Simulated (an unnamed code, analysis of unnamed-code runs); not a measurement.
# ScOF (P2_1/c): the host for defect calculations, part 3 of 3

Aim: the runs on the perfect crystal ScOF (P2_1/c) that a defect calculation needs first.

unnamed code; plane-wave PAW DFT, PBEsol; single point of the host's primitive cell on a dense mesh (the session's first sound run).

So far: Set-up; Primitive cell on a dense mesh; Self-consistent run; Defect free supercell relaxed from its symmetric sites.

## (5) Defect free supercell relaxed from displaced atoms

This step: plane-wave PAW DFT, PBEsol; relaxation of the defect-free supercell from random displacements, a test of the host's stability (unnamed code).

File pristine.rattled/input.yaml:

```yaml
crystal:
  lattice:
    - [-6.0530123986, 5.1244897808, 5.1408746418]
    - [4.2545133886, -5.1244897808, 5.1297128978]
    - [6.0530123986, 5.1244897808, -5.1408746418]
  atoms:
    - { symbol: Sc, position: [0.3800276225, 0.4898816905, 0.581874652] }
    - { symbol: Sc, position: [0.3800276225, 0.9898816905, 0.081874652] }
    - { symbol: Sc, position: [0.8800276225, 0.4898816905, 0.081874652] }
    - { symbol: Sc, position: [0.8800276225, 0.9898816905, 0.581874652] }
    - { symbol: Sc, position: [0.0919929615, 0.2601183095, 0.140145932] }
    - { symbol: Sc, position: [0.0919929615, 0.7601183095, 0.640145932] }
    - { symbol: Sc, position: [0.5919929615, 0.2601183095, 0.640145932] }
    - { symbol: Sc, position: [0.5919929615, 0.7601183095, 0.140145932] }
    - { symbol: Sc, position: [0.1199723775, 0.0101183095, 0.418125348] }
    - { symbol: Sc, position: [0.1199723775, 0.5101183095, 0.918125348] }
    - { symbol: Sc, position: [0.6199723775, 0.0101183095, 0.918125348] }
    - { symbol: Sc, position: [0.6199723775, 0.5101183095, 0.418125348] }
    - { symbol: Sc, position: [0.4080070385, 0.2398816905, 0.859854068] }
    - { symbol: Sc, position: [0.4080070385, 0.7398816905, 0.359854068] }
    - { symbol: Sc, position: [0.9080070385, 0.2398816905, 0.359854068] }
    - { symbol: Sc, position: [0.9080070385, 0.7398816905, 0.859854068] }
    - { symbol: O, position: [0.3790750909, 0.2778222115, 0.6449537593] }
    - { symbol: O, position: [0.3790750909, 0.7778222115, 0.1449537593] }
    - { symbol: O, position: [0.8790750909, 0.2778222115, 0.1449537593] }
    - { symbol: O, position: [0.8790750909, 0.7778222115, 0.6449537593] }
    - { symbol: O, position: [0.3671315478, 0.4721777885, 0.3512528794] }
    - { symbol: O, position: [0.3671315478, 0.9721777885, 0.8512528794] }
    - { symbol: O, position: [0.8671315478, 0.4721777885, 0.8512528794] }
    - { symbol: O, position: [0.8671315478, 0.9721777885, 0.3512528794] }
    - { symbol: O, position: [0.1209249091, 0.2221777885, 0.3550462407] }
    - { symbol: O, position: [0.1209249091, 0.7221777885, 0.8550462407] }
    - { symbol: O, position: [0.6209249091, 0.2221777885, 0.8550462407] }
    - { symbol: O, position: [0.6209249091, 0.7221777885, 0.3550462407] }
    - { symbol: O, position: [0.1328684522, 0.0278222115, 0.6487471206] }
    - { symbol: O, position: [0.1328684522, 0.5278222115, 0.1487471206] }
    - { symbol: O, position: [0.6328684522, 0.0278222115, 0.1487471206] }
    - { symbol: O, position: [0.6328684522, 0.5278222115, 0.6487471206] }
    - { symbol: F, position: [0.4931610473, 0.3008966403, 0.1349977646] }
    - { symbol: F, position: [0.4931610473, 0.8008966403, 0.6349977646] }
    - { symbol: F, position: [0.9931610473, 0.3008966403, 0.6349977646] }
    - { symbol: F, position: [0.9931610473, 0.8008966403, 0.1349977646] }
    - { symbol: F, position: [0.3341011243, 0.4491033597, 0.942264407] }
    - { symbol: F, position: [0.3341011243, 0.9491033597, 0.442264407] }
    - { symbol: F, position: [0.8341011243, 0.4491033597, 0.442264407] }
    - { symbol: F, position: [0.8341011243, 0.9491033597, 0.942264407] }
    - { symbol: F, position: [0.0068389527, 0.1991033597, 0.8650022354] }
    - { symbol: F, position: [0.0068389527, 0.6991033597, 0.3650022354] }
    - { symbol: F, position: [0.5068389527, 0.1991033597, 0.3650022354] }
    - { symbol: F, position: [0.5068389527, 0.6991033597, 0.8650022354] }
    - { symbol: F, position: [0.1658988757, 0.0508966403, 0.057735593] }
    - { symbol: F, position: [0.1658988757, 0.5508966403, 0.557735593] }
    - { symbol: F, position: [0.6658988757, 0.0508966403, 0.557735593] }
    - { symbol: F, position: [0.6658988757, 0.5508966403, 0.057735593] }
basis:
  ecutwfc: 700
  xc_grid: 2
hamiltonian:
  xc: pbesol
kpoints:
  mp_grid: { grid: [1, 1, 1] }
scf:
  occupations: { method: fermi_dirac, width: 0.01 }
  max_iter: 80
output:
  forces: true
relax:
  f_tol: 0.01
  max_steps: 120
  random_displacement: { amplitude: 0.08, seed: 57 }
checkpoint:
  write: "../pristine.rattled.run"
  compress: false
  write_wavefunctions: false
  write_every: 100000
```

Command:

```bash
> dft run input.yaml --threads 4 --pin off --max-ram 7536MiB --backend cpu --events-out ev --progress --plain --runs-dir out
```

Numbers of over 12 decimals in the logs are rounded to 6 here.

Log:

```text
[...]
Crystal: 48 atoms, lattice volume = 542.398 Å³
Basis set: ecut = 700 eV, 22833 PW (Γ), exchange–correlation on 180×150×180 points (8 copies of the dense FFT grid, shifted against one another)
Bands: 240, of which v1, the nominal top of the filled ones, is band 192 counted from 1 (191 counted from 0)
Symmetry: 1 space group operations
k-points: 1
[...]
SCF iter   1: F=—  HF=-55658.638804 eV  |F-HF|=—  |Δ(HF+E_count)|=         —  Δρ=1.63e-2  dr2=1.09e0  ethr=1.77e-3  ⟨swp⟩=5.0  Hψ=869  notcnv=0  defer=30
[...]
SCF iter   8: F=-55658.367086 eV  HF=-55658.367086 eV  |F-HF|=2.82e-7  |Δ(HF+E_count)|=   1.33e-6  Δρ=9.73e-6  dr2=6.26e-7  ethr=6.51e-10  ⟨swp⟩=2.0  Hψ=734  notcnv=0
SCF 1 converged in 8 iterations: F = -55658.367086 eV  dr2 = 6.26e-7
[...]
relax step   1: F+E_penalty+E_count = -55658.36708602 eV  Δ(F+E_penalty+E_count) = +0.000e0 eV  max|allowed force component| = 2.367e0 eV/Å  Δτ_max = 0.0000 Å  (8 SCF iters, dr2 threshold 2.50e-6 eV, accepted)
[...]
relax step   2: F+E_penalty+E_count = -55659.91353153 eV  Δ(F+E_penalty+E_count) = -1.546e0 eV  max|allowed force component| = 7.179e-1 eV/Å  Δτ_max = 0.1163 Å  (7 SCF iters, dr2 threshold 1.00e-4 eV, accepted)
relax step   3: F+E_penalty+E_count = -55660.29466482 eV  Δ(F+E_penalty+E_count) = -3.811e-1 eV  max|allowed force component| = 3.840e-2 eV/Å  Δτ_max = 0.0905 Å  (6 SCF iters, dr2 threshold 3.22e-5 eV, accepted)
SCF iter   1: F=—  HF=-55660.297085 eV  |F-HF|=—  |Δ(HF+E_count)|=         —  Δρ=1.25e-3  dr2=4.14e-3  ethr=1.48e-5  ⟨swp⟩=3.0  Hψ=416  notcnv=0  defer=39
[...]
SCF iter   7: F=-55660.296872 eV  HF=-55660.296872 eV  |F-HF|=7.89e-9  |Δ(HF+E_count)|=   2.86e-8  Δρ=1.76e-6  dr2=1.70e-8  ethr=2.60e-11  ⟨swp⟩=4.0  Hψ=674  notcnv=0
SCF 4 converged in 7 iterations: F = -55660.296872 eV  dr2 = 1.70e-8
relax step   4: F+E_penalty+E_count = -55660.29687176 eV  Δ(F+E_penalty+E_count) = -2.207e-3 eV  max|allowed force component| = 3.701e-3 eV/Å  Δτ_max = 0.0185 Å  (7 SCF iters, accepted)
SCF converged after 7 iterations
Free energy (F): -55660.296872 eV
[...]
Internal energy: -55660.296872 eV  (E = F + TS)
E sigma→0 (E₀):  -55660.296872 eV
Fermi energy:    9.763659 eV
[...]
--- Forces (eV/Å), atoms counted from 1 ---
  atom   1  Sc     0.00341409    -0.00020008     0.00063646
  atom   2  Sc     0.00356174    -0.00024361     0.00146360
  atom   3  Sc     0.00365045    -0.00043672     0.00108201
  atom   4  Sc     0.00311241    -0.00012272     0.00143164
  atom   5  Sc    -0.00307738    -0.00004173    -0.00079821
  atom   6  Sc    -0.00308210    -0.00067510    -0.00139630
  atom   7  Sc    -0.00338222     0.00016348    -0.00151344
  atom   8  Sc    -0.00370171    -0.00068359    -0.00100291
  atom   9  Sc    -0.00314716    -0.00017106    -0.00133029
  atom  10  Sc    -0.00315555     0.00034356    -0.00114142
  atom  11  Sc    -0.00358816     0.00015663    -0.00141699
  atom  12  Sc    -0.00307469     0.00052047    -0.00074270
  atom  13  Sc     0.00323696     0.00036705     0.00065784
  atom  14  Sc     0.00319758    -0.00015109     0.00127389
  atom  15  Sc     0.00349363     0.00032458     0.00129378
  atom  16  Sc     0.00303371     0.00042247     0.00131003
  atom  17  O      0.00042196     0.00080447     0.00062571
  atom  18  O      0.00052664     0.00092985     0.00067329
  atom  19  O      0.00076934     0.00051459     0.00083259
  atom  20  O      0.00134262     0.00079724     0.00045132
  atom  21  O     -0.00091041     0.00019016    -0.00022858
  atom  22  O     -0.00093762     0.00071433    -0.00059407
  atom  23  O     -0.00059921     0.00051627    -0.00039558
  atom  24  O     -0.00121528     0.00101955    -0.00022152
  atom  25  O     -0.00127585     0.00001766    -0.00047964
  atom  26  O     -0.00023636    -0.00052297    -0.00055750
  atom  27  O     -0.00088383    -0.00041595    -0.00050594
  atom  28  O     -0.00048680    -0.00051311    -0.00010865
  atom  29  O      0.00059361    -0.00049383     0.00094364
  atom  30  O      0.00136024    -0.00046456     0.00072301
  atom  31  O      0.00032053    -0.00041984     0.00033347
  atom  32  O      0.00093469    -0.00015118     0.00052566
  atom  33  F      0.00067022     0.00094891    -0.00078269
  atom  34  F      0.00159047     0.00004804    -0.00124433
  atom  35  F      0.00129263    -0.00087813    -0.00166102
  atom  36  F      0.00155336    -0.00017926    -0.00164612
  atom  37  F     -0.00088068     0.00071518     0.00102919
  atom  38  F     -0.00158818     0.00009346     0.00140174
  atom  39  F     -0.00071717     0.00069850     0.00117402
  atom  40  F     -0.00096775     0.00024190     0.00060334
  atom  41  F     -0.00116125     0.00004773     0.00158285
  atom  42  F     -0.00094914    -0.00060515     0.00056117
  atom  43  F     -0.00130106    -0.00041229     0.00164986
  atom  44  F     -0.00110239    -0.00099861     0.00060644
  atom  45  F      0.00090757    -0.00013717    -0.00106949
  atom  46  F      0.00091673    -0.00014982    -0.00165129
  atom  47  F      0.00054274    -0.00072518    -0.00103234
  atom  48  F      0.00096629    -0.00075915    -0.00128475
  max |Σ_I F_I| component: 6.08e-5 eV/Å
--- Relaxed structure (4 steps of the walk, 4 accepted, 0 SCFs on fresh bases) ---
  F+E_penalty+E_count = -55660.29687176 eV   max|allowed force component| = 3.701e-3 eV/Å
  atoms:
    - { symbol: Sc, position: [0.381169, 0.491704, 0.582805] }
    - { symbol: Sc, position: [0.381146, 0.991679, 0.082785] }
    - { symbol: Sc, position: [0.881174, 0.491694, 0.082797] }
    - { symbol: Sc, position: [0.881154, 0.991680, 0.582798] }
    - { symbol: Sc, position: [0.093097, 0.261716, 0.140887] }
    - { symbol: Sc, position: [0.093119, 0.761737, 0.640886] }
    - { symbol: Sc, position: [0.593106, 0.261737, 0.640893] }
    - { symbol: Sc, position: [0.593104, 0.761739, 0.140904] }
    - { symbol: Sc, position: [0.121263, 0.011741, 0.419052] }
    - { symbol: Sc, position: [0.121259, 0.511728, 0.919037] }
    - { symbol: Sc, position: [0.621267, 0.011746, 0.919054] }
    - { symbol: Sc, position: [0.621238, 0.511712, 0.419026] }
    - { symbol: Sc, position: [0.409317, 0.241704, 0.860951] }
    - { symbol: Sc, position: [0.409305, 0.741684, 0.360953] }
    - { symbol: Sc, position: [0.909307, 0.241688, 0.360948] }
    - { symbol: Sc, position: [0.909311, 0.741685, 0.860934] }
    - { symbol: O, position: [0.380493, 0.280030, 0.646219] }
    - { symbol: O, position: [0.380481, 0.780020, 0.146219] }
    - { symbol: O, position: [0.880490, 0.280012, 0.146212] }
    - { symbol: O, position: [0.880486, 0.779992, 0.646187] }
    - { symbol: O, position: [0.368189, 0.473396, 0.351906] }
    - { symbol: O, position: [0.368206, 0.973416, 0.851900] }
    - { symbol: O, position: [0.868201, 0.473405, 0.851893] }
    - { symbol: O, position: [0.868186, 0.973402, 0.351901] }
    - { symbol: O, position: [0.121914, 0.223409, 0.355630] }
    - { symbol: O, position: [0.121923, 0.723391, 0.855603] }
    - { symbol: O, position: [0.621929, 0.223423, 0.855633] }
    - { symbol: O, position: [0.621903, 0.723394, 0.355621] }
    - { symbol: O, position: [0.134219, 0.030020, 0.649945] }
    - { symbol: O, position: [0.134219, 0.529993, 0.149927] }
    - { symbol: O, position: [0.634214, 0.030028, 0.149948] }
    - { symbol: O, position: [0.634220, 0.530013, 0.649932] }
    - { symbol: F, position: [0.490875, 0.301372, 0.134773] }
    - { symbol: F, position: [0.490992, 0.801393, 0.634814] }
    - { symbol: F, position: [0.991017, 0.301403, 0.634818] }
    - { symbol: F, position: [0.991006, 0.801400, 0.134811] }
    - { symbol: F, position: [0.335420, 0.452058, 0.940968] }
    - { symbol: F, position: [0.335430, 0.952043, 0.441039] }
    - { symbol: F, position: [0.835391, 0.452016, 0.440943] }
    - { symbol: F, position: [0.835432, 0.952049, 0.940985] }
    - { symbol: F, position: [0.011447, 0.202022, 0.867028] }
    - { symbol: F, position: [0.011514, 0.702056, 0.367052] }
    - { symbol: F, position: [0.511437, 0.202013, 0.367034] }
    - { symbol: F, position: [0.511539, 0.702068, 0.867078] }
    - { symbol: F, position: [0.166992, 0.051371, 0.060837] }
    - { symbol: F, position: [0.167030, 0.551417, 0.560855] }
    - { symbol: F, position: [0.667024, 0.051404, 0.560874] }
    - { symbol: F, position: [0.667038, 0.551403, 0.060906] }
```

Elapsed: 11 s, on 4 threads of Intel Xeon 6975P-C (Granite Rapids), shared host; peak memory 1.4 GiB; 41 s of CPU time.

Step by step:

| step | energy less that of the first step (eV) | largest force component (eV/Å) |
| --- | --- | --- |
| 1 | 0.0000 | 2.3672 |
| 2 | -1.5464 | 0.7179 |
| 3 | -1.9276 | 0.0384 |
| 4 | -1.9298 | 0.0037 |

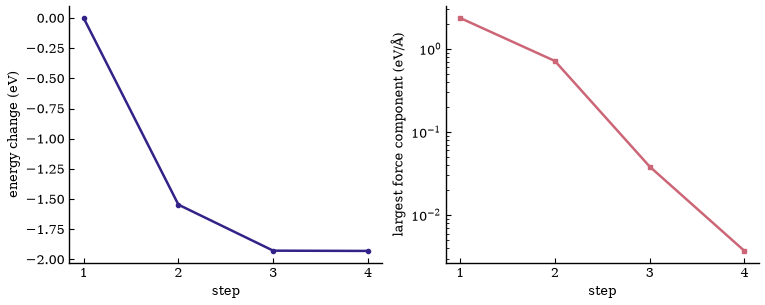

Energy and largest force along the relaxation.

The atoms that moved most (Å, from the sites as typed, ahead of the random displacement, the mean shift of all atoms taken out):

| atom | dx | dy | dz | length |
| --- | --- | --- | --- | --- |
| F33 | 0.009 | -0.017 | -0.018 | 0.027 |
| F44 | -0.009 | 0.017 | 0.018 | 0.027 |
| F42 | -0.009 | 0.017 | 0.018 | 0.027 |
| F48 | 0.009 | 0.017 | -0.018 | 0.027 |
| F37 | -0.009 | -0.017 | 0.018 | 0.027 |
| F39 | -0.009 | -0.017 | 0.018 | 0.027 |
| F40 | -0.009 | -0.017 | 0.018 | 0.026 |
| F47 | 0.009 | 0.017 | -0.018 | 0.026 |

The relaxation ends 40 meV an atom lower than the displaced start, with a largest force component of 0.0037 eV/Å.

## (6) Results

```
supercell relaxed in its symmetry less the displaced and relaxed one : 0.000 eV
energy an atom at the zone centre alone less that on the dense mesh  : 0.003 eV
```

What this shows: Step 4: From the first step to the last the energy fell by 0.004 eV, and the largest move was 0.027 Å (F34 and 15 other atoms alike). Step 5: The energy fell by 1.930 eV from the randomly displaced start; against the sites as typed, F33 ends farthest off, by 0.03 Å, once the mean shift is taken out. The displaced cell ends within 0.01 eV of the symmetric one relaxed in its symmetry, so no lower structure shows in this supercell. All at zero temperature.

[Logs are printed without paths, hosts, clocks, repeated set-up lines and the standing remarks that a program may print on its own settings, such as how far it seeks lower states.]

[Hosts, paths, dates, database ids (printed as entryN), source tags and the programs' standing remarks are cut or masked in the printed files.]

[Runs of the host that timed out are not shown.]

[For some hosts the program warned that the k-mesh of the response run may be too coarse for force constants and the static dielectric constant; such warnings are not always shown.]
